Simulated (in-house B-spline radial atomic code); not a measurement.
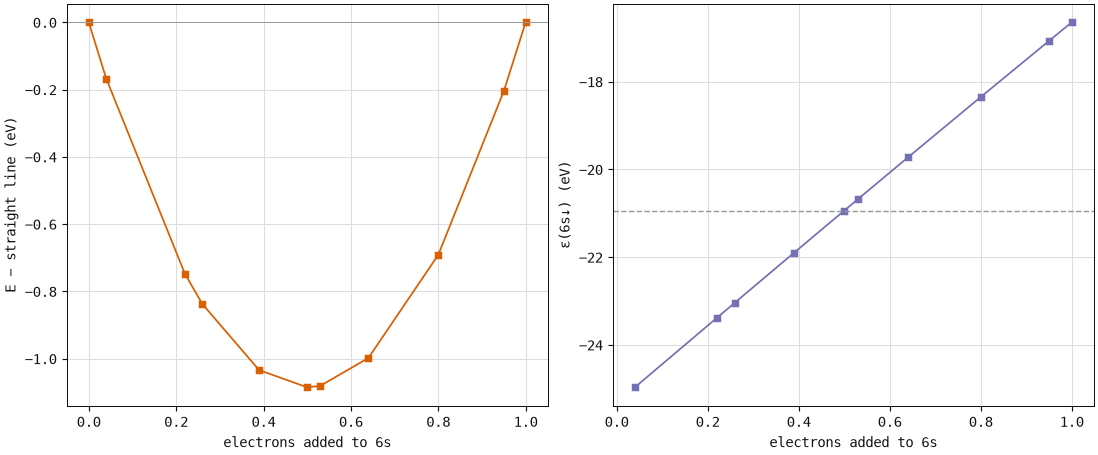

Computed with an in-house B-spline radial code: scalar-relativistic (spin-free one-electron X2C) LDA (Slater, PW92), spin-polarised, spherical fractional occupations, Fermi nucleus, basis-set limit. The occupation of the 6s shell is varied from Tl²⁺ ([Xe] 4f14 5d10 6s1 (high spin)) to Tl⁺ ([Xe] 4f14 5d10 6s2), with spherical fractional occupations. The plot shows the total energy less the straight line between the end points, and the eigenvalue of 6s↓ (the dashed line is minus the energy to take the whole electron out).

What does the shape say about the method?

Answer. The curve is convex (below the straight line), with the largest deviation among the points computed, −1.09 eV, at 0.5. The end points differ by 21.0 eV, the energy to take the electron out. The eigenvalue, which is the slope of the energy (Janak's theorem), moves from −25.0 eV at 0.04 to −16.6 eV at 1; for a straight line it would stay constant, and a parabola would sag by an eighth of this change, scaled to a whole electron, 1.08 eV. Convexity is the delocalisation error: fractional charges are too low in energy.

Run times: 11 timed runs behind this needed 0.19 to 0.28 s of wall time each (median 0.19 s), on one thread (processor not recorded).
